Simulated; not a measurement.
# Lu seen along its three axes

Lu in the tetragonal space group P4₂/mnm, with a = 5.654 Å and c = 3.432 Å. The picture shows the structure after relaxing cell and atoms with PBEsol.

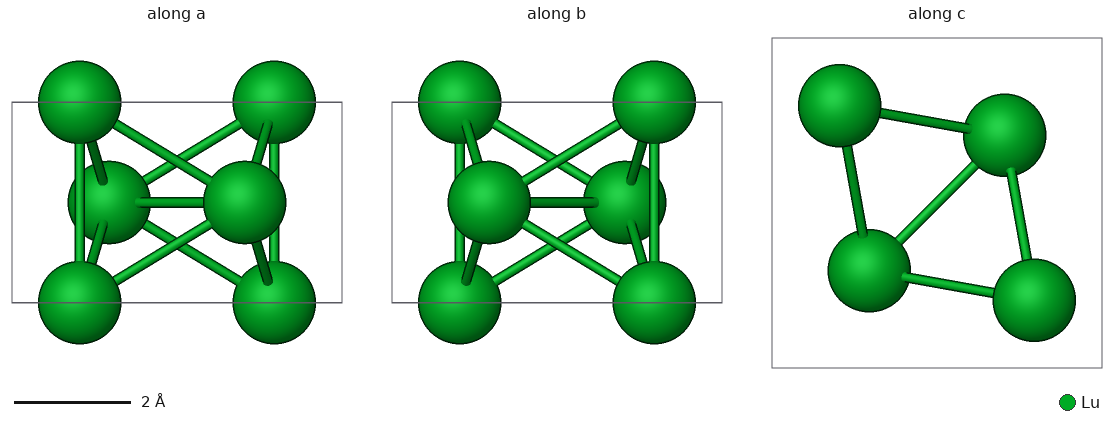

Down c the outline of the cell is a square, 5.65 Å on a side. The other two views show the cell's height c = 3.43 Å.

Atoms that lie behind one another merge in such a view: the 6 balls drawn show at 6 places down a, 6 places down b and 4 places down c.

Lu normally takes another structure (P6₃/mmc).

The underlying crystal structure is not the ambient form of Lu, or its cell was measured under non-ambient conditions.

Measured cost: 2.3 min on 4 threads of Arm Neoverse V1, shared host (cell relaxation, PBEsol, Lu, 4 atoms, k-mesh 12×8×8, cutoff 420 eV).
